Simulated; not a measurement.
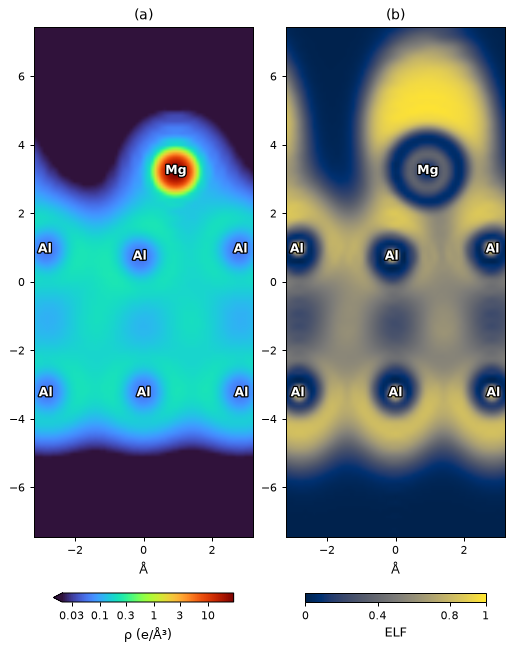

MgAl$_{12}$ (slab). (a) valence charge density (pseudo); (b) electron localisation function on the (100) plane of the calculation cell, a cut from vacuum to vacuum.

A point of a scan over the structure, not its minimum; PAW files of the earlier set (soft_1).

These are results of DFT PBE, scalar-relativistic, plane waves, PAW, not measurements.

Core electrons are frozen (PAW), and the valence fields are smoothed inside the atomic spheres.

Input

```
crystal:
  lattice:
    - [5.7135165837, 0.0, 0.0]
    - [0.0, 5.7135165837, 0.0]
    - [0.0, 0.0, 19.6746954375]
  atoms:
    - { symbol: Al, position: [0.25, 0.25, 0.203306832] }
    - { symbol: Al, position: [0.25, 0.75, 0.203306832] }
    - { symbol: Al, position: [0.75, 0.25, 0.203306832] }
    - { symbol: Al, position: [0.75, 0.75, 0.203306832] }
    - { symbol: Al, position: [0.0, 0.0, 0.3092728611] }
    - { symbol: Al, position: [0.0, 0.5, 0.3092728611] }
    - { symbol: Al, position: [0.5, 0.0, 0.3092728611] }
    - { symbol: Al, position: [0.5, 0.5, 0.3092728611] }
    - { symbol: Al, position: [0.25, 0.25, 0.415492858] }
    - { symbol: Al, position: [0.25, 0.75, 0.415492858] }
    - { symbol: Al, position: [0.75, 0.25, 0.415492858] }
    - { symbol: Al, position: [0.75, 0.75, 0.415492858] }
    - { symbol: Mg, position: [0.25, 0.4166666667, 0.5318552583] }
basis:
  ecutwfc: 420
kpoints:
  mp_grid: { grid: [5, 5, 1] }
hamiltonian:
  xc: pbe
  pseudopotentials: { kind: paw, paw: { folder: soft_1 } }
scf:
  occupations: { method: gaussian, width: 0.1 }
output:
  forces: true
  eigenvalues: true
  write_density: true
  write_potential: true
  elf: true
  volumetric_format: npy
relax:
  adjacent_minimum: "off"
  f_tol: 0.025
  max_steps: 30
  constraints: [{ sites: [0, 1, 2, 3, 4, 5, 6, 7] }, { sites: [12], fix: xy }]
efield:
  axis: 3
  dipole_correction: true
  ramp_width: 0.04
```

Command:

```sh
dft run input.yaml --threads 1 --pin off --max-ram 3072MiB --backend cpu --events-out ev --progress --plain --runs-dir out
```

The fields are those of the run's last geometry, not of the input's.

### What does the map show?

The plane passes through Al and Mg nuclei. Mg–Al (2.71 Å): the density is about 0.2 e/Å³ at the midpoint, with its minimum of 0.17 e/Å³ about 1.1 Å from Mg; the ELF peaks at about 0.85 in the valence shell of Al, 1.1 Å from its nucleus, and is about 0.80 at the midpoint. Al–Al (2.78 Å): the density is about 0.22 e/Å³ at the midpoint; the ELF peaks at about 0.80 between the atoms. Al–Al (2.86 Å): the density is about 0.2 e/Å³ at the midpoint; the ELF peaks at about 0.75 between the atoms. Al–Al (2.95 Å): ρ at the midpoint is about 0.18 e/Å³; the ELF peaks at about 0.65 between the atoms. Mg–Al (2.96 Å): the density is about 0.15 e/Å³ at the midpoint, with its minimum of 0.14 e/Å³ about 1.1 Å from Mg; the ELF peaks at about 0.85 in the valence shell of Al, 1.1 Å from its nucleus, and is about 0.75 at the midpoint. The density dies away to nearly zero in the vacuum.

Timing: the PBE relaxation behind this (13 atoms in its input) took 93 s (wall time) on one thread of Arm Neoverse V2, with a peak memory of 0.62 GiB. The host was shared, and the program was a development build.
